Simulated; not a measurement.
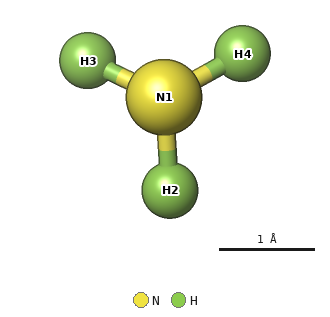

The starting structure (ball-and-stick view, seen at a tilt; atoms are numbered from 1 in the order of the input). Bond lengths as drawn: H–N 1.01 Å.

**Run report: NH$_{3}$, geometry relaxation**

The run: geometry relaxation of NH$_{3}$. Method and program: RKS PBE0-D4/def2-TZVP.

Figures and captions count atoms from 1; the log counts them from 0 in places.

### The input
```yaml
crystal:
  periodic: [false, false, false]
  atoms:
    - {symbol: N, position_ang: [-0.173065, 0.155828, -1.984866]}
    - {symbol: H, position_ang: [-0.831529, 0.722240, -2.506409]}
    - {symbol: H, position_ang: [0.758038, 0.419159, -2.284460]}
    - {symbol: H, position_ang: [-0.320091, -0.808711, -2.257003]}
basis:
  gaussian: {orbitals: def2-TZVP}
hamiltonian: {xc: pbe0, dispersion: d4}
relax: {f_tol: 0.005, max_steps: 200}
```

Command:
```bash
dft run in.yaml --threads 4 --pin off --events-out ev --progress --plain --max-ram 9574MiB
```

### Log
```
Functional definition: PBE0
  name "PBE0"
  cite "Adamo & Barone, J. Chem. Phys. 110, 6158 (1999) doi:10.1063/1.478522"
  cite "Perdew, Burke & Ernzerhof, Phys. Rev. Lett. 77, 3865 (1996) doi:10.1103/PhysRevLett.77.3865"
  parent pbe
  parameter a = 0.25
  parameter kappa = 0.804
  parameter beta = 0.06672455060314922
  exchange = (1 - a)*pbe_x(kappa = kappa, mu = beta*pi^2/3) + a*exact_x
  correlation = pbe_c(beta = beta)
287 factors; their error is unknown
mean field evaluation 1: about -1532.4582 eV, gradient 5.4e1 eV
mean field evaluation 2: about -1528.0101 eV, gradient 6.8e1 eV
mean field evaluation 4: about -1537.8007 eV, gradient 1.4e-1 eV
mean field evaluation 8: about -1537.7990 eV, gradient 2.2e-1 eV
mean field -1537.79902315 eV, -56.5130717433 hartree, gradient 2.8e-5 eV, S^2 0.000000; 0 other end points of the search recorded, 0 dependent functions left out
the calculation of the forces begins
reference -1537.79903947 eV, -56.5130723428 hartree; 5, 5 occupied and 44, 44 virtual orbitals, 287 factors
relax step   1: F+E_penalty+E_count = -1537.80813451 eV  Δ(F+E_penalty+E_count) = +0.000e0 eV  max|allowed force component| = 4.260e-2 eV/Å  Δτ_max = 0.0000 Å  (20 SCF iters, accepted)
these checks for a lower state are left out or cut short: starts, cluster_reference, orbital_swaps, neighbouring_geometries, increment
287 factors; their error is unknown
mean field evaluation 16: about -1537.8009 eV, gradient 9.5e-5 eV
mean field -1537.79924650 eV, -56.5130799512 hartree, gradient 8.6e-6 eV, S^2 0.000000; 0 other end points of the search recorded, 0 dependent functions left out
the calculation of the forces begins
reference -1537.79926280 eV, -56.5130805502 hartree; 5, 5 occupied and 44, 44 virtual orbitals, 287 factors
relax step   2: F+E_penalty+E_count = -1537.80835697 eV  Δ(F+E_penalty+E_count) = -2.225e-4 eV  max|allowed force component| = 3.253e-2 eV/Å  Δτ_max = 0.0020 Å  (25 SCF iters, accepted)
these checks for a lower state are left out or cut short: starts, cluster_reference, orbital_swaps, neighbouring_geometries, increment
287 factors; their error is unknown
mean field -1537.79931044 eV, -56.5130823007 hartree, gradient 8.6e-6 eV, S^2 0.000000; 0 other end points of the search recorded, 0 dependent functions left out
the calculation of the forces begins
reference -1537.79932672 eV, -56.5130828990 hartree; 5, 5 occupied and 44, 44 virtual orbitals, 287 factors
relax step   3: F+E_penalty+E_count = -1537.80842678 eV  Δ(F+E_penalty+E_count) = -6.980e-5 eV  max|allowed force component| = 3.683e-3 eV/Å  Δτ_max = 0.0028 Å  (25 SCF iters, accepted)
287 factors; their error is unknown
mean field evaluation 32: about -1537.7993 eV, gradient 4.9e-5 eV
```

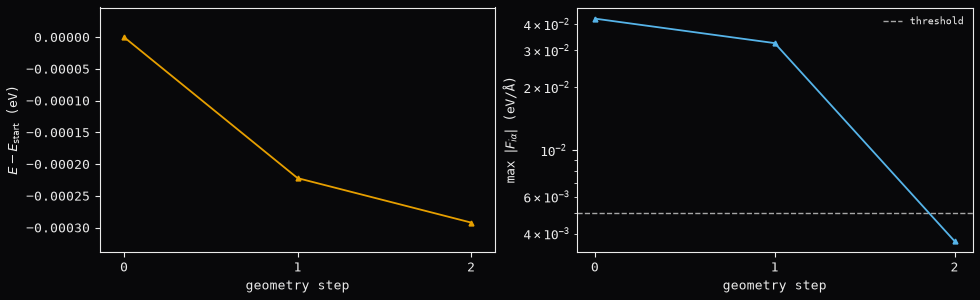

Progress of the relaxation, step by step (the first geometry is step 0 here and step 1 in the log). The atom that moves furthest after the best rigid fit is N1 (0.005 Å). Largest moves by element: N 0.005 Å, H 0.004 Å. Over 2 geometry steps the energy falls by next to nothing (0.0 eV). Largest force component: 0.043 eV/Å at the start, 0.0037 eV/Å at the end. (Atoms are counted from 1 in the order of the input.)

```
mean field -1537.79931044 eV, -56.5130823007 hartree, gradient 8.6e-6 eV, S^2 0.000000; 1 other end points of the search recorded, 0 dependent functions left out
the calculation of the forces begins
reference -1537.79932672 eV, -56.5130828990 hartree; 5, 5 occupied and 44, 44 virtual orbitals, 287 factors
Total energy: -1537.80844306 eV, -56.5134179184 hartree
Atom 0 at    -0.173906     0.156655    -1.980227 Å, force     0.001691    -0.001435    -0.003683 eV/Å
Atom 1 at    -0.829404     0.720394    -2.507442 Å, force     0.001747    -0.001558     0.001323 eV/Å
Atom 2 at     0.755488     0.417532    -2.286222 Å, force    -0.002913     0.000134     0.001234 eV/Å
Atom 3 at    -0.318825    -0.806065    -2.258848 Å, force    -0.000525     0.002859     0.001126 eV/Å
Dipole moment:     0.040317    -0.043176    -0.347742 e Å
```

### Trajectory as extended XYZ (Å, eV, eV/Å), 3 frames, from step=1 to step=3
```
4
Properties=species:S:1:pos:R:3:forces:R:3 step=1 energy=-1537.80813
N    -0.1731    0.1558   -1.9849   -0.0136   0.0129   0.0222
H    -0.8315    0.7222   -2.5064    0.0387  -0.0334   0.0041
H     0.7580    0.4192   -2.2845   -0.0415  -0.0222  -0.0124
H    -0.3201   -0.8087   -2.2570    0.0165   0.0426  -0.0139
4
Properties=species:S:1:pos:R:3:forces:R:3 step=2 energy=-1537.80836
N    -0.1734    0.1562   -1.9830   -0.0088   0.0084   0.0325
H    -0.8302    0.7211   -2.5067    0.0056  -0.0049  -0.0085
H     0.7564    0.4183   -2.2852   -0.0018  -0.0054  -0.0120
H    -0.3194   -0.8070   -2.2578    0.0050   0.0019  -0.0121
4
Properties=species:S:1:pos:R:3:forces:R:3 step=3 energy=-1537.80843
N    -0.1739    0.1567   -1.9802    0.0017  -0.0014  -0.0037
H    -0.8294    0.7204   -2.5074    0.0017  -0.0016   0.0013
H     0.7555    0.4175   -2.2862   -0.0029   0.0001   0.0012
H    -0.3188   -0.8061   -2.2588   -0.0005   0.0029   0.0011
```

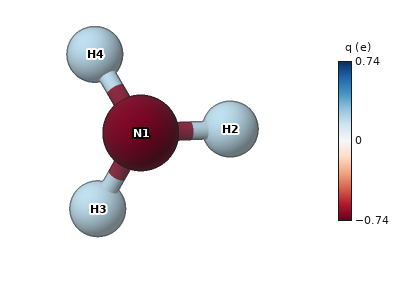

Mulliken charges, as the colour of each atom (ball-and-stick view, seen at a tilt; atoms are numbered from 1 in the order of the input; Mulliken charges depend strongly on the basis). By element: N −0.70 and H +0.23 e.

### Summary

| quantity | value |
| --- | --- |
| outcome | converged |
| total energy | −1537.8084 eV |
| mean-field energy | −1537.7993 eV |
| dispersion energy | −0.0091 eV |
| SCF solution under orbital rotations | stable |
| largest force (length of the vector) at the end | 0.004 eV/Å |
| dipole moment | 1.69 D |
| hardware | 4 threads of Arm Neoverse V1, 23 GiB of memory available, shared host |
| wall time | 0.6 s (CPU time 1.8 s) |
| peak memory | 0.53 GiB |
